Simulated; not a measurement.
## InSe: Wannier-function calculation

InSe (4 atoms in the cell), computed with maximally localised Wannier functions of PBE bands, plane waves, PAW, no spin polarisation.

The structure derives from an entry of the Crystallography Open Database. The geometry comes from this level: r2scan-rvv10. It belongs to a series of runs on one base structure; here: cation s and anion p, disentangled.

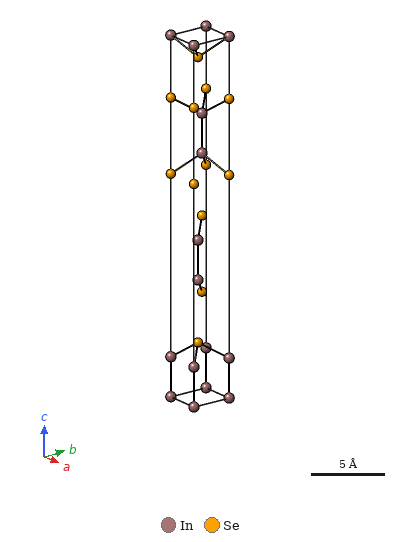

*The structure (ball-and-stick view of the cell 3 times as large as that of the calculation, set on its symmetry axes, seen slightly off an axis). An atom can appear more than once, as a periodic image.*

The input
```yaml
crystal:
  lattice:
    - [2.0105578949, 1.1607961418, 8.4106659994]
    - [-2.0105578949, 1.1607961418, 8.4106659994]
    - [0.0, -2.3215922836, 8.4106659994]
  atoms:
    - { symbol: In, position: [0.0004771579, 0.0004771579, 0.0004771579] }
    - { symbol: In, position: [0.1108703957, 0.1108703957, 0.1108703957] }
    - { symbol: Se, position: [0.6169580853, 0.6169580853, 0.6169580853] }
    - { symbol: Se, position: [0.8276943611, 0.8276943611, 0.8276943611] }
kpoints:
  mp_grid: { grid: [6, 6, 6] }
  band_path:
    path:
      - [[0.0, 0.0, 0.0], [-0.5, -0.5, -0.5], [-0.5, -0.179365384675, -0.820634615325]]
      - [[-0.179365384675, 0.179365384675, -0.5], [1.882169029005e-16, 1.882169029005e-16, -0.5], [0.0, 0.0, 0.0], [2.010532755612e-16, 0.3396826923375, -0.3396826923375]]
      - [[-0.3396826923375, 2.141000820399e-16, -0.6603173076625], [-0.5, 2.129237777107e-16, -0.5], [0.0, 0.0, 0.0]]
    npoints: 10
hamiltonian:
  xc: pbe
scf:
  occupations: { method: fixed }
  n_extra_bands: 8
output:
  forces: false
  stress: false
  eigenvalues: true
  wannier:
    kmesh: [6, 6, 6]
    projections: [{ species: In, l: s, shell: 5 }, { species: Se, l: p, shell: 4 }]
    minimise: true
    write_hr: true
    conv_tol: 1.0e-08
    max_iter: 3000
    disentanglement: { window: [-2.79, 19.61], frozen_window: [0.21, 8.41] }
  write_density: true
  write_potential: true
  elf: true
  volumetric_format: npy
```

File wannier.win
```
! dft wannier90 interface
! projections by site (counted from 0) and shell: 0 5S, 1 5S, 2 4P, 3 4P
! states of the run's bands (counted from 1): 1-47
num_bands = 47
num_wann  = 8
num_iter  = 2000
conv_tol = 1e-8
conv_window = 5
dis_win_min = -2.79
dis_win_max = 19.61
dis_froz_min = 0.21
dis_froz_max = 8.41
dis_num_iter = 10000
guiding_centres = true
ws_search_size = 3 2 2
write_hr = true

begin unit_cell_cart
Ang
       2.0105578948637635        1.160796141820921             8.4106659994
      -2.0105578948637635        1.160796141820921             8.4106659994
                      0.0       -2.321592283641842             8.4106659994
end unit_cell_cart

begin atoms_frac
In              0.0004771579             0.0004771579             0.0004771579
In              0.1108703957             0.1108703957             0.1108703957
Se              0.6169580853             0.6169580853             0.6169580853
Se              0.8276943611             0.8276943611             0.8276943611
end atoms_frac

mp_grid = 6 6 6
```

Machine: 4 threads of Arm Neoverse V2, 24 GiB of memory available, shared host.

Run as:
```bash
dft run input.yaml --threads 4 --pin off --max-ram 3686MiB --backend cpu --events-out ev --progress --plain --runs-dir out
```

The program's output
```
basis.fft_grid_basis auto: the FFT boxes are laid along the combinations [[1, -1, 0], [0, 1, 0], [0, -1, 1]] of the cell's own vectors, 4.021, 8.725 and 4.021 Å long. The dense box has 27×60×27 points. Along the cell's own vectors, as sized, it would have 60×60×60, 4.94 times as many. Of the 6 symmetry operations that the crystal satisfies within crystal.symmetry.tolerance (time reversal apart; of a slab, those that keep its plane) the dense box along the cell's own vectors carries 6, and the one as laid loses 4 of those. basis.fft_grid_basis: typed keeps the cell's own vectors: state it where this run's energies or levels are differenced outside the engine with another run's, or held beside a run that keeps those vectors. Those combinations have planes normal to reciprocal vector 3, as the cell's own vectors have. Each planar average written beside output.write_density, output.write_potential has a row for each plane of the box: 27. The volumetric files lie along those combinations, not along the cell's own vectors: a cube or XSF file states them, and fields.json those of NumPy files.
scf.n_extra_bands = 8 over 29 filled bands (N_el = 58.0): the run solves 37 bands
Engine: dft, aarch64-unknown-linux-gnu
Pseudopotentials: kind: paw
Pseudopotential: In, paw, valence charge 13, recommended cutoff 420 eV (normal), In.paw
Pseudopotential: Se, paw, valence charge 16, recommended cutoff 420 eV (normal), Se.paw
Functional definition: PBE
  parameter kappa = 0.804
  parameter beta = 0.06672455060314922
  exchange = pbe_x(kappa = kappa, mu = beta*pi^2/3)
  correlation = pbe_c(beta = beta)
Crystal: 4 atoms, lattice volume = 117.775 Å³
Basis set: ecut = 420 eV, 2309 PW (Γ), FFT grids on a1−a2, a2, −a2+a3
Bands: 37, of which v1, the nominal top of the filled ones, is band 29 counted from 1 (28 counted from 0)
Symmetry: 6 space group operations
Space group: R3m (ITA 160), of the structure as read, at distance tolerance 4.9e-5 Å
k-points: 32 of 216 (time reversal used)
Non-local potential: In, projectors of the file, l = 0: 2, l = 1: 2, l = 2: 2, l = 3: 2
Non-local potential: Se, projectors of the file, l = 0: 2, l = 1: 2, l = 2: 3, l = 3: 1
PAW form: soft (Blöchl's): semilocal exchange-correlation on the pseudo side does not see the compensation charge
PAW one-centre angular grid: In, 590 points (default); XC on 64 Gauss nodes
PAW one-centre angular grid: Se, 590 points (default); XC on 64 Gauss nodes
Initial density: superposition of atomic densities (neutral atoms: chi_scale 0, normalization atom), corrected by the library's trained network
Initial wavefunctions: pseudopotential atomic-orbital guess
Functional: x = pbe(κ = 0.804, μ = 0.2195149727645171), c = pbe(β = 0.06672455060314922)
SCF iter   1: F=—  HF=-22135.882699 eV  |F-HF|=—  |Δ(HF+E_count)|=         —  Δρ=1.59e-3  dr2=8.41e-3  ethr=1.77e-3  ⟨swp⟩=4.9  Hψ=3996  notcnv=0  defer=192
preconditioner: auto → Resta (q_TF=auto, 2.424 Å⁻¹)  ε∞=3.0  [insulator: Δε(μ)=0.393 eV  Ē_g=14.784 eV  n_scr=30 (ndim 8)  ℏωp=21.1 eV  f_vac=0.090  ε∞_Penn≈3.0]
SCF iter   2: F=—  HF=-22135.878939 eV  |F-HF|=—  |Δ(HF+E_count)|=   3.76e-3  Δρ=7.57e-4  dr2=6.24e-4  ethr=1.45e-5  ⟨swp⟩=2.1  Hψ=2099  notcnv=0  defer=192
SCF iter   3: F=—  HF=-22135.878956 eV  |F-HF|=—  |Δ(HF+E_count)|=   1.70e-5  Δρ=3.78e-4  dr2=1.50e-4  ethr=1.08e-6  ⟨swp⟩=2.0  Hψ=1731  notcnv=0  defer=192
SCF iter   4: F=—  HF=-22135.879060 eV  |F-HF|=—  |Δ(HF+E_count)|=   1.03e-4  Δρ=8.74e-5  dr2=9.14e-6  ethr=2.59e-7  ⟨swp⟩=2.0  Hψ=1764  notcnv=0  defer=186
SCF iter   5: F=—  HF=-22135.879068 eV  |F-HF|=—  |Δ(HF+E_count)|=   8.49e-6  Δρ=2.72e-5  dr2=1.66e-6  ethr=1.58e-8  ⟨swp⟩=2.0  Hψ=2028  notcnv=0  defer=87
SCF iter   6: F=—  HF=-22135.879069 eV  |F-HF|=—  |Δ(HF+E_count)|=   5.52e-7  Δρ=8.38e-6  dr2=1.20e-7  ethr=2.86e-9  ⟨swp⟩=2.0  Hψ=2028  notcnv=0  defer=87
SCF iter   7: F=-22135.879069 eV  HF=-22135.879069 eV  |F-HF|=9.20e-10  |Δ(HF+E_count)|=   1.71e-7  Δρ=3.29e-6  dr2=1.07e-8  ethr=1.72e-10  ⟨swp⟩=8.7  Hψ=4628  notcnv=0
SCF 1 converged in 7 iterations: F = -22135.879069 eV  dr2 = 1.07e-8
  greatest PAW one-centre occupation: 1.000 electrons in one spin orbital (limit 2), on the Se atom at site 3 (counted from 0), in its partial waves of l = 2
NSCF: frozen V_eff on 73 k-points
NSCF: frozen V_eff on 34 k-points
the Wannier pass solved 34 of the 216 points of its mesh, and has the states at the others by symmetry: states obtained by the crystal's operations at points that were solved too leave a residual of 2.67e-13 eV (read by the count's bands and the next), within 5.56e-6 eV
NSCF: frozen V_eff on 34 k-points
the Wannier pass solved 34 of the 216 points of its mesh, and has the states at the others by symmetry: states obtained by the crystal's operations at points that were solved too leave a residual of 3.23e-13 eV (read by the count's bands and the next), within 5.56e-6 eV
NSCF: frozen V_eff on 34 k-points
the Wannier pass solved 34 of the 216 points of its mesh, and has the states at the others by symmetry: states obtained by the crystal's operations at points that were solved too leave a residual of 5.10e-13 eV (read by the count's bands and the next), within 5.56e-6 eV
SCF converged after 7 iterations
Free energy (F): -22135.879069 eV
Harris-Foulkes:  -22135.879069 eV  (|F-HF|=9.20e-10)
Internal energy: -22135.879069 eV  (E = F + TS)
E sigma→0 (E₀):  -22135.879069 eV
Fermi energy:    7.207299 eV
--- Per-component energies (eV) ---
  E_band       = -917.309915
  E_kinetic    = 723.148079
  E_local      = -7932.977141  (includes V_loc(G=0)·N_el)
  E_nonlocal   = -457.105199
  E_hartree    = 3656.785788
  E_xc         = -638.932984
  E_vxc        = -394.780308  (∫ρ·V_xc dr)
  E_paw        = -12132.690437  (= ΣΔE_a)
  E_vpaw       = -169.164316  (= ΣTr[D̂ρ^β])
  E_aug_tail   = -0.001152  (compensation charges beyond the density's cutoff)
  E_ewald      = -5354.106024
  E_smearing   = -0.000000  (= −TS)
  E_closure    = -0.000000  (closes the sum)
  Σ components = -22135.879069   (vs F -22135.879069, Δ=0.00e0)
--- Band table (eV; the first three rows and the last of 32) ---
  k-point 0: bands = ["-40.2580", "-40.2580", "-40.2558", "-40.2558", "-40.2280", "-40.2280", "-40.2270", "-40.2270", "-40.2169", "-40.2163", "-7.6175", "-7.4261", "-7.4261", "-7.3408", "-7.3408", "-7.3303", "-7.3303", "-7.1504", "-7.1504", "-7.1349", "-6.3127", "-5.9148", "0.8960", "3.8109", "5.7098", "5.8785", "5.8785", "5.9623", "5.9623", "8.8420", "9.2657", "11.5039", "11.5039", "12.4988", "12.6635", "12.6635", "14.6235"]
  k-point 1: bands = ["-40.2580", "-40.2579", "-40.2558", "-40.2557", "-40.2280", "-40.2280", "-40.2270", "-40.2270", "-40.2169", "-40.2162", "-7.6232", "-7.5106", "-7.4398", "-7.4227", "-7.3375", "-7.3223", "-7.3164", "-7.1904", "-7.1527", "-7.0632", "-6.0263", "-5.6745", "1.0737", "3.3059", "4.4840", "5.3704", "5.5636", "5.6869", "6.1672", "9.3005", "9.8943", "10.8657", "11.7389", "11.7761", "13.0337", "13.2225", "13.9900"]
  k-point 2: bands = ["-40.2580", "-40.2578", "-40.2558", "-40.2556", "-40.2281", "-40.2280", "-40.2270", "-40.2270", "-40.2168", "-40.2162", "-7.6990", "-7.5804", "-7.5560", "-7.4219", "-7.3515", "-7.2854", "-7.2819", "-7.2094", "-7.1565", "-7.0064", "-5.4319", "-5.1770", "1.1186", "2.1874", "3.4098", "5.0716", "5.1119", "5.1820", "5.9989", "8.7220", "9.2348", "11.0067", "11.4209", "11.9257", "13.6948", "13.8120", "14.4763"]
  k-point 31: bands = ["-40.2580", "-40.2580", "-40.2558", "-40.2558", "-40.2280", "-40.2280", "-40.2270", "-40.2270", "-40.2169", "-40.2163", "-7.6175", "-7.4263", "-7.4263", "-7.3407", "-7.3407", "-7.3304", "-7.3304", "-7.1503", "-7.1503", "-7.1425", "-6.1669", "-6.0691", "1.2258", "2.9425", "5.8050", "5.8050", "6.0426", "6.0426", "7.2073", "7.6063", "9.3127", "11.4239", "11.4239", "12.7859", "12.7859", "12.9984", "15.1102"]
Wannier search: line search 1 of at most 3000: gauge-dependent spread (as the search counts it) 1.4597484 Å², largest recent change 1.5e0 Å² and fall left 6.6e-3 Å² against conv_tol 1.0e-8 Å², 0 stops escaped
```

File rho_z.tsv
```
# z_ang	rho[e/angstrom^3]
# format = dft-planar-average/11
# lattice	2.010557895	1.160796142	8.410665999
# lattice	-2.010557895	1.160796142	8.410665999
# lattice	0.000000000	-2.321592284	8.410665999
# sites	4
# site	49	0.000000000	0.000000000	0.012039647
# site	49	0.000000000	0.000000000	2.797481602
# site	34	0.000000000	0.000000000	15.567085173
# site	34	0.000000000	0.000000000	20.884382462
0.000000	6.827106e-1
0.323156	6.893790e-1
0.646311	6.661586e-1
0.969467	6.046460e-1
1.292622	5.118850e-1
1.615778	4.056105e-1
1.938933	3.051254e-1
2.262089	2.241554e-1
2.585244	1.683955e-1
2.908400	1.375851e-1
3.231555	1.272902e-1
3.554711	1.340716e-1
3.877866	1.618118e-1
4.201022	2.229781e-1
4.524177	3.340091e-1
4.847333	4.894397e-1
5.170488	6.301462e-1
5.493644	6.767840e-1
5.816799	6.237298e-1
6.139955	5.602251e-1
6.463110	5.770376e-1
6.786266	6.784188e-1
7.109421	7.813415e-1
7.432577	8.016009e-1
7.755732	7.453858e-1
8.078888	6.864076e-1
8.402043	6.701784e-1
```

File v_z.tsv
```
# z_ang	v_es[eV]	v_tot[eV]
# format = dft-planar-average/11
# xc	pbe
# density_cutoff_ev	1680
# datasets	In=:simpson_from_first_knot:soft	Se=:simpson_from_first_knot:soft
# lattice	2.010557895	1.160796142	8.410665999
# lattice	-2.010557895	1.160796142	8.410665999
# lattice	0.000000000	-2.321592284	8.410665999
# sites	4
# site	49	0.000000000	0.000000000	0.012039647
# site	49	0.000000000	0.000000000	2.797481602
# site	34	0.000000000	0.000000000	15.567085173
# site	34	0.000000000	0.000000000	20.884382462
0.000000	1.234840e0	-9.412369e0
0.323156	1.343693e0	-9.136870e0
0.646311	1.802647e0	-8.388140e0
0.969467	2.478027e0	-7.308258e0
1.292622	3.263387e0	-6.034852e0
1.615778	4.167141e0	-4.600349e0
1.938933	5.177055e0	-3.068262e0
2.262089	6.199154e0	-1.579852e0
2.585244	7.105026e0	-2.908381e-1
2.908400	7.777054e0	6.457361e-1
3.231555	8.143779e0	1.128909e0
3.554711	8.236129e0	1.196219e0
3.877866	8.193361e0	1.012152e0
4.201022	8.108878e0	7.060954e-1
4.524177	7.952507e0	2.700442e-1
4.847333	7.633231e0	-3.772986e-1
5.170488	7.128399e0	-1.225052e0
5.493644	6.557949e0	-2.118176e0
5.816799	6.032950e0	-2.941266e0
6.139955	5.543110e0	-3.715369e0
6.463110	4.994647e0	-4.539792e0
6.786266	4.379959e0	-5.436151e0
7.109421	3.783390e0	-6.318724e0
7.432577	3.213972e0	-7.136926e0
7.755732	2.620676e0	-7.918468e0
8.078888	2.002682e0	-8.660612e0
8.402043	1.486417e0	-9.217633e0
```

File wannier.spreads.toml
```
omega_i_ang2 = 22.51518928158646
omega_d_ang2 = 0.12808868485164202
omega_od_ang2 = 1.2073415192684904
omega_total_ang2 = 23.85061948570659
least_projectability = 0.14032162839000065
b_vectors_match_mmn = true
n_iter = 26
converged = true
rejected_fitted_steps = 0
dis_converged = true
dis_n_iter = 1442
dis_n_moved = 0
dis_level_miss = 0.005536133355254283

[[wannier]]
r = [-0.1551176713543344, -0.08955724689220744, 20.72700822042816]
spread = 2.7151177311116044

[[wannier]]
r = [0.15511769502087064, -0.08955725105327218, 20.727008171443142]
spread = 2.715117773196937

[[wannier]]
r = [-0.000000020585069979451376, 0.17911450144682106, 20.72700814591543]
spread = 2.715117773784641

[[wannier]]
r = [0.2060018337609712, -0.1189352269420641, 15.762836707537186]
spread = 2.7154347601883444

[[wannier]]
r = [-0.2060018515712078, -0.11893527485131, 15.76283678337809]
spread = 2.715434775777993

[[wannier]]
r = [0.000000012841001869824201, 0.2378705113790746, 15.762836852000996]
spread = 2.7154347826996172

[[wannier]]
r = [-0.0000000002393797915309028, -0.00000000041605892467900354, 0.6442185560497502]
spread = 3.5256380871078545

[[wannier]]
r = [-0.000000002143321261066149, 0.0000000002641242405295469, 2.5329347712786676]
spread = 4.033323801843826

[[curvature_check]]
after_line_search = 13
omega_tilde_before_ang2 = 1.4239536964074169
krylov_steps = 30
lowest_ritz_value_ang2 = -0.20049645353105328
residual_ang2 = 7.598755317924662e-18
settled = true
first_negative_step = 4
curvature_along_ang2 = -0.12957418290097367
angle_rad = 0.8644207082952723
omega_tilde_after_ang2 = 1.3831537929991926
outcome = "escaped"

[[curvature_check]]
after_line_search = 26
omega_tilde_before_ang2 = 1.3354302041201325
krylov_steps = 33
lowest_ritz_value_ang2 = 0.13067561128270447
residual_ang2 = 1.330818021018307e-9
settled = true
outcome = "no-negative-curvature"
```

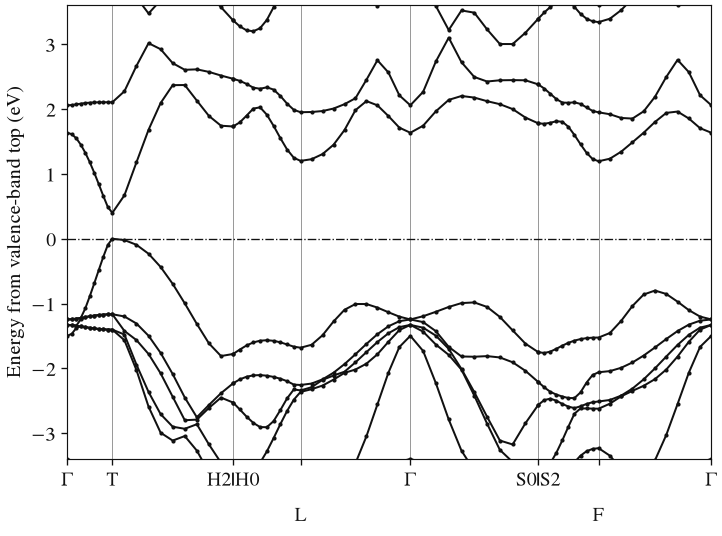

*Band structure along Γ–T–H2|H0–L–Γ–S0|S2–F–Γ, with energies from the valence-band top.*

There is a gap of 0.40 eV on this path, direct, at T.

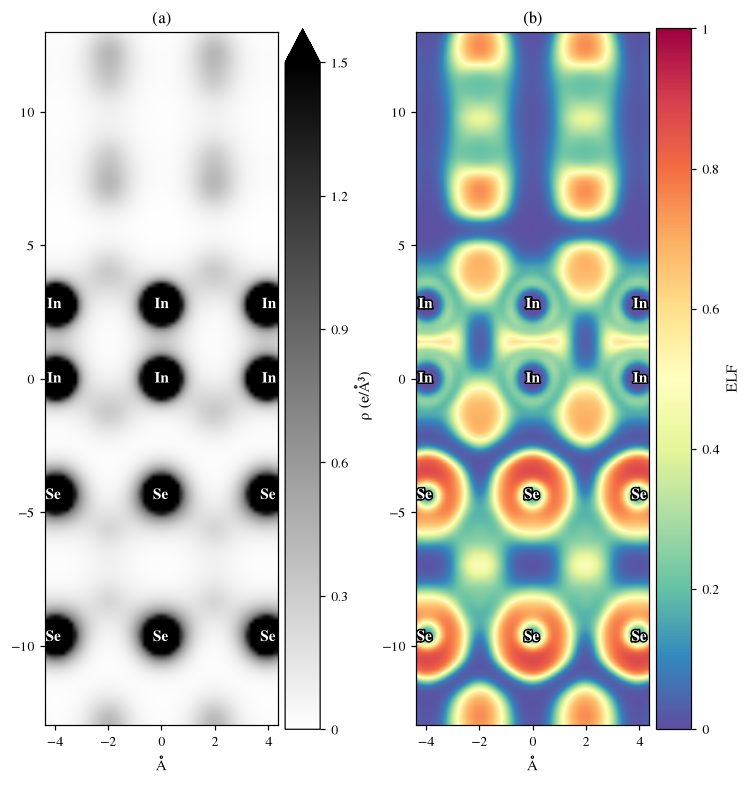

*(a) valence electron density; (b) electron localisation function on the (100) plane of the conventional cell.*

The section cuts through In and Se sites. In–In (2.79 Å): ρ at the midpoint is about 0.34 e/Å³; the ELF is about 0.55 at the midpoint. Away from the nuclei the density in this plane falls to 0.007 e/Å³ at its lowest. The fields are those of the smooth PAW valence density.

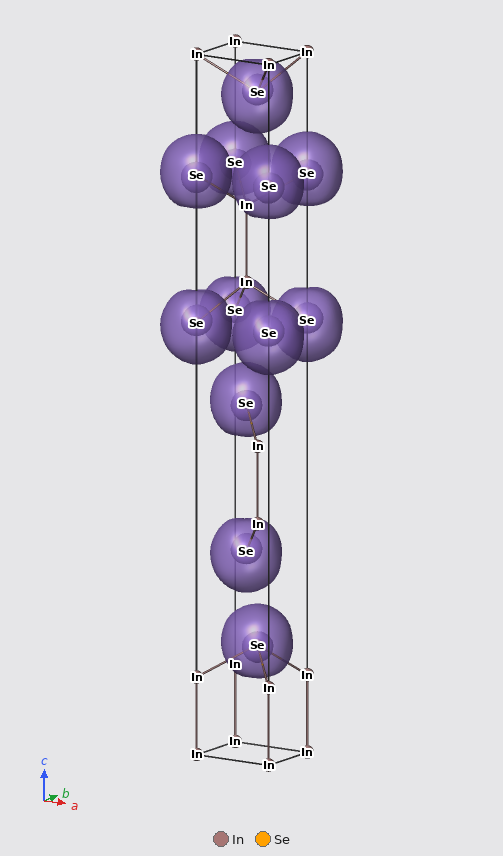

*Isosurface of the ELF at 0.65 (purple), seen slightly off an axis. Only the valence region is drawn (cores and ρ < 0.01 e/Å³ removed). Sticks mark near contacts. The outline is the cell set on symmetry axes.*

Along the contacts the grid gives the following. In–Se (2.64 Å): the ELF is about 0.50 at the midpoint. In–In (2.79 Å): the ELF is about 0.55 at the midpoint.

Results in brief

- outcome: converged
- space group (tolerance 0.01 Å): R3m (160)
- electrons treated: 58
- free energy: −22135.8791 eV
- total spread of the Wannier functions: 23.851 Å²
- Fermi energy: 7.207 eV
- gap on the k-point mesh: 0.40 eV
- wall time: 24 s (CPU time 86 s)
- peak memory: 0.85 GiB
